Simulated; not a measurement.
## Hyperfine shifts in LiVCuO4 from spin-polarised DFT

How far does Cu shift the 7Li, 17O and 51V resonances of LiVCuO4 at 320 K?

Method: DFT, PBEsol+U, plane-wave PAW, default files (PAW set soft_2), collinear spin, scalar-relativistic.

**1. The structure**

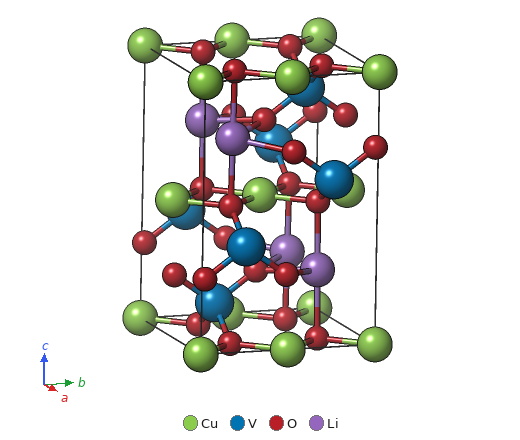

The cell as given, slightly off an axis (copper green, vanadium blue, oxygen red, lithium purple). This picture shows the conventional cell, with its axes. Some periodic images of atoms are drawn too.

The cell is an entry of the Crystallography Open Database. The atoms were relaxed beforehand at this level of theory at fixed cell, with all moments parallel.

**2. All moments parallel**

The hyperfine field is read from the state with all Cu moments parallel, which stands for the saturated paramagnet. A Hubbard U holds the open shell closer to the ion than the plain functional does, which changes how much spin reaches the ligands.

The input, input.yaml:

```yaml
crystal:
  lattice:
    - [-2.831, 2.9045, 4.379]
    - [2.831, -2.9045, 4.379]
    - [2.831, 2.9045, -4.379]
  atoms:
    - { symbol: Cu, position: [0.0, 0.0, 0.0], spin: 1.0 }
    - { symbol: Cu, position: [0.5, 0.0, 0.5], spin: 1.0 }
    - { symbol: V, position: [0.8641653227, 0.6141653227, 0.25] }
    - { symbol: V, position: [0.1358346773, 0.3858346773, 0.75] }
    - { symbol: O, position: [0.2506802951, 0.7640485771, 0.0133682821] }
    - { symbol: O, position: [0.2506802951, 0.237312013, 0.4866317179] }
    - { symbol: O, position: [0.7493197049, 0.762687987, 0.5133682821] }
    - { symbol: O, position: [0.7493197049, 0.2359514229, 0.9866317179] }
    - { symbol: O, position: [0.7403079664, 0.7242597738, 0.0160481925] }
    - { symbol: O, position: [0.2082115813, 0.7242597738, 0.4839518075] }
    - { symbol: O, position: [0.2596920336, 0.2757402262, 0.9839518075] }
    - { symbol: O, position: [0.7917884187, 0.2757402262, 0.5160481925] }
    - { symbol: Li, position: [0.5, 0.5, 0.5] }
    - { symbol: Li, position: [0.5, 0.0, 0.0] }
magnetization:
  spin_polarized: true
kpoints:
  mp_grid: { grid: [6, 6, 6] }
scf:
  lower_state_search: "off"
  occupations: { method: fermi_dirac, width: 0.02 }
hamiltonian:
  xc: pbesol
  hubbard: [{ species: Cu, l: d, u_eff: 6 }]
output:
  efg:
    contact_densities: true
    quadrupole_moments_barn: { Cu: -0.22, V: -0.052, O: -0.02558, Li: -0.0401 }
  forces: false
  write_density: true
  write_potential: true
  elf: true
  volumetric_format: npy
```

Started as:

```sh
$ dft run input.yaml --threads 4 --pin off --max-ram 8192MiB --backend cpu --events-out ev --progress --plain --runs-dir out
```

Numbers of over 12 decimals in the logs are rounded to 6 here.

The program printed:

```text
[a pick of lines, long numbers rounded; other set-up, energy and force rows are left out]
Functional definition: PBEsol
Crystal: 14 atoms, lattice volume = 144.028 Å³
Basis set: ecut = 420 eV, 2795 PW (Γ)
Symmetry: 8 space group operations
Magnetic group: BNS 74.554 (UNI 652), of the structure as read, at distance tolerance 5.2e-5 Å
k-points: 46 of 216
Functional: x = pbesol(κ = 0.804, μ = 0.123457), c = pbesol(β = 0.046)
SCF iter   1: F=—  HF=-23845.352704 eV  |F-HF|=—  |Δ(HF+E_count)|=         —  Δρ=1.03e-1 (↑3.41e-2 ↓1.03e-1)  dr2=1.54e1  dr2_m=3.26e0  M=1.007 μB ∫|m|=1.038 μB  β_m=0.30  ethr=3.10e-3  ⟨swp⟩=5.9  Hψ=22009  notcnv=0  defer=76
preconditioner: auto → Kerker (q_TF=auto, 2.639 Å⁻¹)  [metal: Δε(μ)=0.002 eV  Ē_g=10.818 eV  σ=0.020 eV  W_gap=0.03  n_scr=54 (ndim 8)  ℏωp=28.0 eV  f_vac=0.000  D(μ)=8.20/eV (n_scr^D=64)]
SCF iter   2: F=—  HF=-23843.162929 eV  |F-HF|=—  |Δ(HF+E_count)|=    2.19e0  Δρ=3.49e-2 (↑2.64e-2 ↓3.49e-2)  dr2=1.92e0  dr2_m=6.70e-1  M=1.523 μB ∫|m|=1.571 μB  β_m=0.30  ethr=3.10e-3  ⟨swp⟩=2.2  Hψ=13823  notcnv=0  defer=831
SCF iter   3: F=—  HF=-23843.300986 eV  |F-HF|=—  |Δ(HF+E_count)|=   1.38e-1  Δρ=2.17e-2 (↑1.84e-2 ↓2.17e-2)  dr2=9.94e-1  dr2_m=2.14e-1  M=1.875 μB ∫|m|=1.931 μB  β_m=0.30  ethr=1.62e-3  ⟨swp⟩=2.1  Hψ=8497  notcnv=0  defer=821
SCF iter   4: F=—  HF=-23843.607655 eV  |F-HF|=—  |Δ(HF+E_count)|=   3.07e-1  Δρ=1.27e-2 (↑1.03e-2 ↓1.27e-2)  dr2=2.53e-1  dr2_m=9.52e-2  M=1.999 μB ∫|m|=2.069 μB  β_m=1.00  ethr=8.42e-4  ⟨swp⟩=2.0  Hψ=9692  notcnv=0  defer=821
SCF iter   5: F=—  HF=-23843.942046 eV  |F-HF|=—  |Δ(HF+E_count)|=   3.34e-1  Δρ=1.09e-2 (↑4.07e-3 ↓1.09e-2)  dr2=2.29e-1  dr2_m=2.19e-2  M=2.000 μB ∫|m|=2.123 μB  β_m=1.00  ethr=2.14e-4  ⟨swp⟩=2.1  Hψ=11922  notcnv=0  defer=816
SCF iter   6: F=—  HF=-23844.049418 eV  |F-HF|=—  |Δ(HF+E_count)|=   1.07e-1  Δρ=3.98e-3 (↑1.93e-3 ↓3.98e-3)  dr2=6.27e-2  dr2_m=2.24e-3  M=2.000 μB ∫|m|=2.130 μB  β_m=1.00  ethr=1.94e-4  ⟨swp⟩=2.1  Hψ=9139  notcnv=0  defer=826
SCF iter   7: F=—  HF=-23844.141614 eV  |F-HF|=—  |Δ(HF+E_count)|=   9.22e-2  Δρ=1.68e-3 (↑1.68e-3 ↓1.57e-3)  dr2=1.58e-2  dr2_m=8.07e-4  M=2.000 μB ∫|m|=2.129 μB  β_m=0.30  ethr=5.32e-5  ⟨swp⟩=2.0  Hψ=10427  notcnv=0  defer=850
SCF iter   8: F=—  HF=-23844.215670 eV  |F-HF|=—  |Δ(HF+E_count)|=   7.41e-2  Δρ=3.56e-3 (↑1.45e-3 ↓3.56e-3)  dr2=3.00e-2  dr2_m=5.80e-3  M=2.000 μB ∫|m|=2.131 μB  β_m=0.65  ethr=1.33e-5  ⟨swp⟩=1.8  Hψ=7728  notcnv=0  defer=848
SCF iter   9: F=—  HF=-23844.304754 eV  |F-HF|=—  |Δ(HF+E_count)|=   8.91e-2  Δρ=4.37e-3 (↑1.97e-3 ↓4.37e-3)  dr2=3.09e-2  dr2_m=1.08e-2  M=2.000 μB ∫|m|=2.131 μB  β_m=0.82  ethr=1.33e-5  ⟨swp⟩=2.0  Hψ=12032  notcnv=0  defer=848
SCF iter  10: F=—  HF=-23844.351445 eV  |F-HF|=—  |Δ(HF+E_count)|=   4.67e-2  Δρ=5.51e-3 (↑1.97e-3 ↓5.51e-3)  dr2=6.73e-2  dr2_m=4.66e-3  M=2.000 μB ∫|m|=2.127 μB  β_m=0.72  ethr=1.33e-5  ⟨swp⟩=2.4  Hψ=13343  notcnv=0  defer=851
SCF iter  11: F=—  HF=-23844.334856 eV  |F-HF|=—  |Δ(HF+E_count)|=   1.66e-2  Δρ=5.71e-4 (↑5.29e-4 ↓5.71e-4)  dr2=3.22e-3  dr2_m=1.79e-5  M=2.000 μB ∫|m|=2.121 μB  β_m=0.80  ethr=1.33e-5  ⟨swp⟩=2.2  Hψ=12450  notcnv=0  defer=841
SCF iter  12: F=—  HF=-23844.334637 eV  |F-HF|=—  |Δ(HF+E_count)|=   2.19e-4  Δρ=7.84e-4 (↑4.92e-4 ↓7.84e-4)  dr2=2.36e-3  dr2_m=8.87e-5  M=2.000 μB ∫|m|=2.119 μB  β_m=0.85  ethr=2.73e-6  ⟨swp⟩=2.0  Hψ=10133  notcnv=0  defer=840
SCF iter  13: F=—  HF=-23844.334568 eV  |F-HF|=—  |Δ(HF+E_count)|=   6.87e-5  Δρ=4.11e-4 (↑3.62e-4 ↓4.11e-4)  dr2=9.91e-4  dr2_m=2.39e-5  M=2.000 μB ∫|m|=2.119 μB  β_m=0.85  ethr=2.00e-6  ⟨swp⟩=2.0  Hψ=9162  notcnv=0  defer=840
SCF iter  14: F=—  HF=-23844.334515 eV  |F-HF|=—  |Δ(HF+E_count)|=   5.27e-5  Δρ=2.73e-4 (↑2.73e-4 ↓2.58e-4)  dr2=3.79e-4  dr2_m=2.59e-6  M=2.000 μB ∫|m|=2.120 μB  β_m=0.70  ethr=8.40e-7  ⟨swp⟩=2.0  Hψ=10201  notcnv=0  defer=840
SCF iter  15: F=—  HF=-23844.334451 eV  |F-HF|=—  |Δ(HF+E_count)|=   6.44e-5  Δρ=9.55e-5 (↑9.29e-5 ↓9.55e-5)  dr2=6.93e-5  dr2_m=3.89e-7  M=2.000 μB ∫|m|=2.120 μB  β_m=0.85  ethr=3.21e-7  ⟨swp⟩=2.2  Hψ=8070  notcnv=0  defer=840
SCF iter  16: F=—  HF=-23844.334441 eV  |F-HF|=—  |Δ(HF+E_count)|=   1.04e-5  Δρ=4.13e-5 (↑3.46e-5 ↓4.13e-5)  dr2=1.20e-5  dr2_m=1.19e-7  M=2.000 μB ∫|m|=2.120 μB  β_m=0.89  ethr=5.87e-8  ⟨swp⟩=2.1  Hψ=8721  notcnv=0  defer=840
SCF iter  17: F=—  HF=-23844.334438 eV  |F-HF|=—  |Δ(HF+E_count)|=   2.31e-6  Δρ=1.36e-5 (↑1.00e-5 ↓1.36e-5)  dr2=9.53e-7  dr2_m=5.01e-8  M=2.000 μB ∫|m|=2.120 μB  β_m=0.89  ethr=1.02e-8  ⟨swp⟩=2.0  Hψ=8938  notcnv=0  defer=840
SCF iter  18: F=—  HF=-23844.334438 eV  |F-HF|=—  |Δ(HF+E_count)|=   4.16e-8  Δρ=1.01e-5 (↑5.00e-6 ↓1.01e-5)  dr2=4.54e-7  dr2_m=1.47e-8  M=2.000 μB ∫|m|=2.120 μB  β_m=0.94  ethr=8.07e-10  ⟨swp⟩=2.6  Hψ=9516  notcnv=0  defer=840
SCF iter  19: F=—  HF=-23844.334438 eV  |F-HF|=—  |Δ(HF+E_count)|=   1.56e-8  Δρ=8.67e-6 (↑4.28e-6 ↓8.67e-6)  dr2=1.93e-7  dr2_m=8.76e-9  M=2.000 μB ∫|m|=2.120 μB  β_m=0.76  ethr=3.84e-10  ⟨swp⟩=2.0  Hψ=9060  notcnv=0  defer=840
SCF iter  20: F=-23844.334438 eV  HF=-23844.334438 eV  |F-HF|=1.20e-9  |Δ(HF+E_count)|=   5.41e-8  Δρ=2.17e-6 (↑8.17e-7 ↓2.17e-6)  dr2=1.11e-8  dr2_m=1.48e-9  M=2.000 μB ∫|m|=2.120 μB  ethr=8.47e-11  ⟨swp⟩=8.5  Hψ=20835  notcnv=0
SCF 1 converged in 20 iterations: F = -23844.334438 eV  dr2 = 1.11e-8
SCF converged after 20 iterations
Magnetization: 2.0000 μB (60.0000 up, 58.0000 down)
Absolute magnetization: 2.0933 μB (∫|ρ↑−ρ↓|, with the PAW one-centre terms)
Per-site moments (μB) at R_I (Å): [(0.656985, 0.815056), (0.656985, 0.815056), (0.011579, 0.687360), (0.011579, 0.687360), (0.118926, 0.741964), (0.118926, 0.741964), (0.118926, 0.741964), (0.118926, 0.741964), (0.018032, 0.687360), (0.018032, 0.687360), (0.018032, 0.687360), (0.018032, 0.687360), (0.000186077, 0.869480), (0.000186077, 0.869480)]
Free energy (F): -23844.334438 eV
Fermi energy:    7.851431 eV
--- PAW observables at the nuclei: V_zz in 10²¹ V/m², potentials from the cell's mean, atoms counted from 1 ---
  atom   1  Cu V_zz =   -16.779083   η = 0.0320   by run symmetry: allowed   C_q = +89.2576 MHz
            electrostatic potential = -3753.211815 V   contact ρ = 147241.651431 e/Å³   contact ρ_s (e/Å³): all electrons -1.511883, valence +0.690530
  atom   2  Cu V_zz =   -16.779083   η = 0.0320   by run symmetry: allowed   C_q = +89.2576 MHz
            electrostatic potential = -3753.211815 V   contact ρ = 147241.651431 e/Å³   contact ρ_s (e/Å³): all electrons -1.511883, valence +0.690530
  atom   3  V  V_zz =    -1.579166   η = 0.0269   by run symmetry: allowed   C_q = +1.9856 MHz
            electrostatic potential = -2687.859309 V   contact ρ = 65856.161146 e/Å³   contact ρ_s (e/Å³): all electrons +0.122925, valence +0.148008
  atom   4  V  V_zz =    -1.579166   η = 0.0269   by run symmetry: allowed   C_q = +1.9856 MHz
            electrostatic potential = -2687.859309 V   contact ρ = 65856.161146 e/Å³   contact ρ_s (e/Å³): all electrons +0.122925, valence +0.148008
  atom   5  O  V_zz =    -4.017771   η = 0.6535   by run symmetry: allowed   C_q = +2.4851 MHz
            electrostatic potential = -621.777672 V   contact ρ = 2143.926672 e/Å³   contact ρ_s (e/Å³): all electrons +0.753987, valence +0.960790
  atom   6  O  V_zz =    -4.017771   η = 0.6535   by run symmetry: allowed   C_q = +2.4851 MHz
            electrostatic potential = -621.777672 V   contact ρ = 2143.926672 e/Å³   contact ρ_s (e/Å³): all electrons +0.753987, valence +0.960790
  atom   7  O  V_zz =    -4.017771   η = 0.6535   by run symmetry: allowed   C_q = +2.4851 MHz
            electrostatic potential = -621.777672 V   contact ρ = 2143.926672 e/Å³   contact ρ_s (e/Å³): all electrons +0.753987, valence +0.960790
  atom   8  O  V_zz =    -4.017771   η = 0.6535   by run symmetry: allowed   C_q = +2.4851 MHz
            electrostatic potential = -621.777672 V   contact ρ = 2143.926672 e/Å³   contact ρ_s (e/Å³): all electrons +0.753987, valence +0.960790
  atom   9  O  V_zz =    -1.552597   η = 0.8543   by run symmetry: allowed   C_q = +0.9603 MHz
            electrostatic potential = -622.292680 V   contact ρ = 2145.769190 e/Å³   contact ρ_s (e/Å³): all electrons -0.009897, valence +0.027036
  atom  10  O  V_zz =    -1.552597   η = 0.8543   by run symmetry: allowed   C_q = +0.9603 MHz
            electrostatic potential = -622.292680 V   contact ρ = 2145.769190 e/Å³   contact ρ_s (e/Å³): all electrons -0.009897, valence +0.027036
  atom  11  O  V_zz =    -1.552597   η = 0.8543   by run symmetry: allowed   C_q = +0.9603 MHz
            electrostatic potential = -622.292680 V   contact ρ = 2145.769190 e/Å³   contact ρ_s (e/Å³): all electrons -0.009897, valence +0.027036
  atom  12  O  V_zz =    -1.552597   η = 0.8543   by run symmetry: allowed   C_q = +0.9603 MHz
            electrostatic potential = -622.292680 V   contact ρ = 2145.769190 e/Å³   contact ρ_s (e/Å³): all electrons -0.009897, valence +0.027036
  atom  13  Li V_zz =    +0.124582   η = 0.0990   by run symmetry: allowed   C_q = -0.1208 MHz
            electrostatic potential = -170.455536 V   contact ρ = 92.895664 e/Å³   contact ρ_s (e/Å³): all electrons -0.000492, valence -0.000457
  atom  14  Li V_zz =    +0.124582   η = 0.0990   by run symmetry: allowed   C_q = -0.1208 MHz
            electrostatic potential = -170.455536 V   contact ρ = 92.895664 e/Å³   contact ρ_s (e/Å³): all electrons -0.000492, valence -0.000457
--- Band table (eV; the first three rows and the last of 92) ---
  k-point 0 ↑: bands = ["-104.5520", "-104.5508", "-62.5221", "-62.5096", "-62.4893", "-62.4879", "-61.1590", "-61.1581", "-56.7026", "-56.7002", "-35.3489", "-35.3313", "-30.8491", "-30.8358", "-30.7724", "-30.7619", "-30.6930", "-30.6882", "-10.8023", "-9.9586", "-9.8270", "-9.8135", "-9.3079", "-9.1881", "-9.1370", "-8.8163", "0.4425", "0.5008", "0.9199", "0.9747", "1.5110", "1.7841", "2.2172", "2.2902", "2.3401", [...]
  k-point 1 ↑: bands = ["-104.5518", "-104.5508", "-62.5213", "-62.5105", "-62.4893", "-62.4880", "-61.1590", "-61.1581", "-56.7024", "-56.7005", "-35.3476", "-35.3324", "-30.8483", "-30.8369", "-30.7715", "-30.7626", "-30.6925", "-30.6886", "-10.7079", "-10.0020", "-9.8754", "-9.8335", "-9.2829", "-9.1708", "-9.1459", "-8.8642", "0.4524", "0.5962", "0.8394", "1.0785", "1.5854", "1.7951", "2.1464", "2.2801", "2.3551" [...]
  k-point 2 ↑: bands = ["-104.5514", "-104.5508", "-62.5191", "-62.5128", "-62.4890", "-62.4883", "-61.1588", "-61.1583", "-56.7020", "-56.7013", "-35.3442", "-35.3355", "-30.8461", "-30.8396", "-30.7693", "-30.7643", "-30.6913", "-30.6893", "-10.4601", "-10.0637", "-9.9873", "-9.9211", "-9.2469", "-9.1728", "-9.1239", "-8.9699", "0.4770", "0.6690", "0.8493", "1.3265", "1.7459", "1.7751", "1.9268", "2.2310", "2.2364" [...]
  k-point 45 ↓: bands = ["-103.6799", "-103.6792", "-61.4265", "-61.4131", "-61.3929", "-61.3914", "-60.8224", "-60.8214", "-56.6844", "-56.6828", "-35.3480", "-35.3302", "-30.8342", "-30.8163", "-30.7467", "-30.7466", "-30.6760", "-30.6656", "-10.4129", "-9.7685", "-9.5858", "-9.4501", "-9.3537", "-9.1676", "-9.1599", "-8.7748", "0.7842", "1.2594", "1.9182", "2.3985", "2.5567", "2.5691", "2.7281", "3.0112", "3.0750" [...]
Occupation matrices written to <dir>
```

The job ended after 29 s (4 threads of Arm Neoverse V2, shared host; peak memory 1.2 GiB; 1.8 min of CPU time).

The cell holds 2.00 μB on 2 Cu, so S = 0.50. The contact field is B = (2μ₀/3) μB ρ_s, 7.769 T for 1 e/Å³, and A_iso = γB/(2πS) sums over all ions. The valence part leaves out the polarisation of the shells that the files keep in the core (H has none; for Li and Na most or all inner electrons count as valence):

```
site  atom  atoms in cell                                links to Cu  field (T)  valence part (T)  A_iso (MHz)
  Li    13              2  4 Cu through links of 82° (4) and 92° (4)   -0.00382          -0.00355       -0.127
O(1)     5              4                   bonded to 2 Cu at 1.98 Å       5.86              7.46        -67.7
O(2)     9              4                   bonded to 1 Cu at 2.42 Å    -0.0769             0.210        0.888
   V     3              2      6 Cu through links of 124 to 128° (6)      0.955              1.15         21.4
```

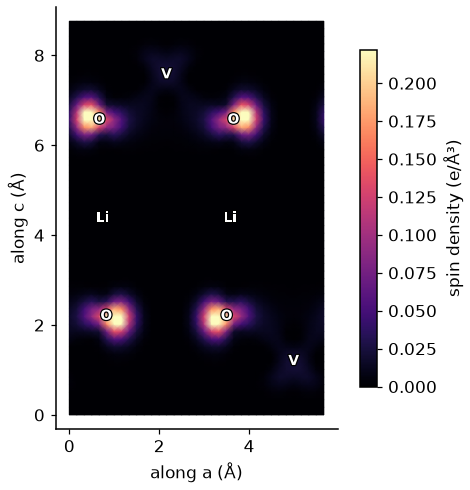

Spin density in the ac plane of the conventional cell at fractional y = 0.250, with atoms of V and O and Li within 0.2 Å of it. The map starts off the cell's origin, so that atoms lie inside it.

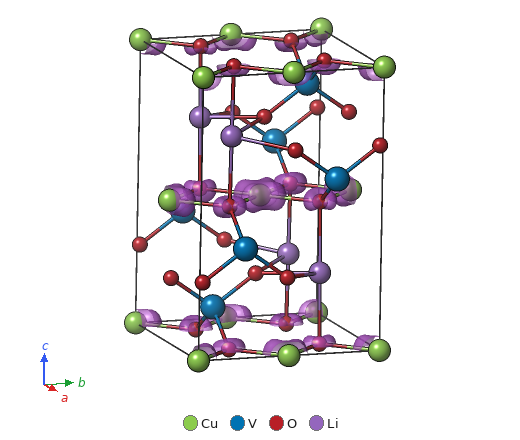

Surface of spin density = 0.11 e/Å³, which holds about 70 % of the integral of its size.

(Continued in part 2 of 2.)

[Logs are printed without paths, hosts, clocks, repeated set-up lines and the standing remarks that a program may print on its own settings, such as how far it seeks lower states.]

[Hosts, paths, dates, database ids (printed as entryN), source tags and the programs' standing remarks are cut or masked in the printed files.]
